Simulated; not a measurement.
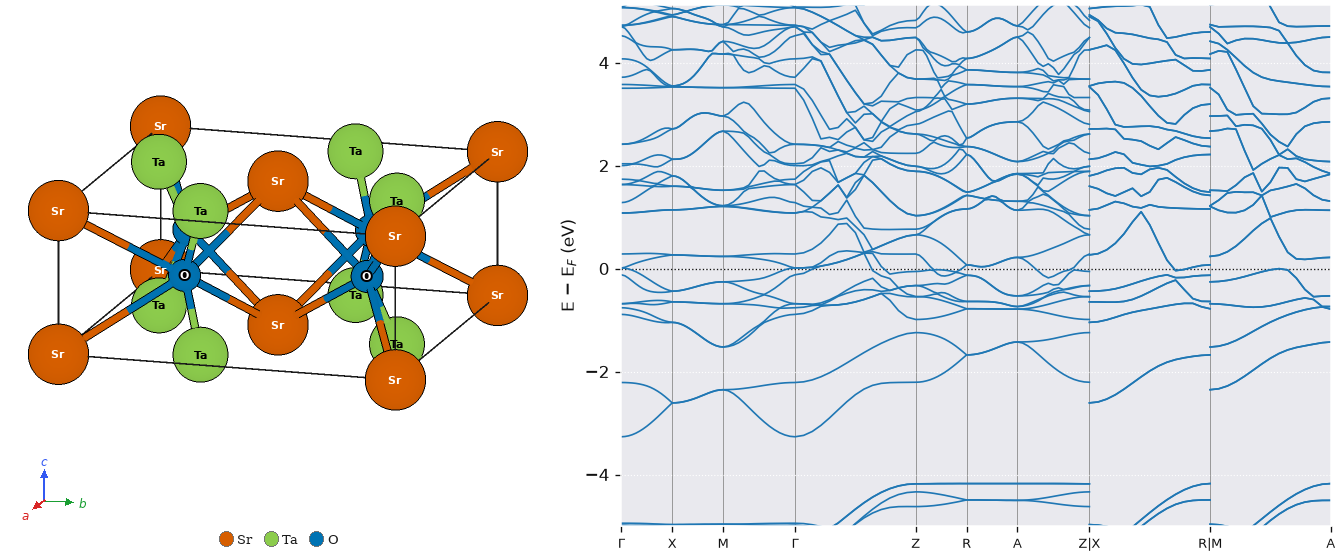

Band structure, beside the structure. Energies are counted from the Fermi level.

The material is SrTa2O2, space group P4/mbm, 10 atoms in the cell.

Level of theory: DFT PBE, scalar-relativistic, plane waves, PAW, no spin polarisation, 6×6×10 k mesh, 420 eV cutoff, Gaussian smearing of 0.1 eV.

Metal, semiconductor or insulator?

A metal: bands cross the Fermi level along this path.

Which levels at M lie nearest to the Fermi level?

At M the nearest levels lie 0.26 eV below and 0.24 eV above the Fermi level.

The structure is an invented one, so it need not be a known or stable phase. Spin-orbit coupling is left out, which matters for Ta.

The PBE single point behind this (10 atoms in its input) took 6 min of wall time on one thread of Intel Xeon at 2.7 GHz, with a peak memory of 1.5 GiB. The host was shared with other jobs. The program was a development build.
